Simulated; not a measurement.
# A hop: V_F in CsCaF₃

An F vacancy in CsCaF₃ (Pm3̄m), in a supercell of 60 atoms. A path for an F atom between two relaxed sites was found by the nudged elastic band method with five images, the highest of which climbs to the saddle (PBEsol). Points are images; the line only guides the eye.

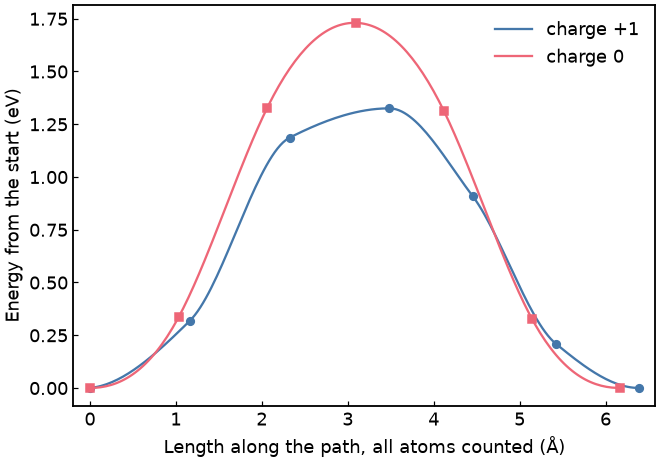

The hop is easiest in charge state +1 and hardest in 0. The barrier in charge state +1 is 1.33 eV, the same both ways to within 0.01 eV. At the highest image the moving F atom is 2.26 Å from its nearest neighbour, a Ca atom, against 2.24 Å at the start. The barrier in charge state 0 is 1.73 eV, the same both ways to within 0.01 eV. With an assumed attempt frequency of 10¹³ per second, that means about 45000 hops per second at 800 K in charge state +1. No image-charge correction is applied; it largely cancels along a path at fixed charge.

Unless a measurement is named, the values are calculated.

Wall times of the underlying runs (nudged elastic band, Cs12Ca12F35, 59 atoms, k-mesh 1×1×1, cutoff 420 eV), all on 1 × NVIDIA GB200 (shared by up to 2 runs) with 32 threads of Arm Neoverse V2, shared host:

| level | charge | wall time |
| --- | --- | --- |
| PBEsol | +1 | 36 s |
| PBEsol, spin-polarised | 0 | 43 s |
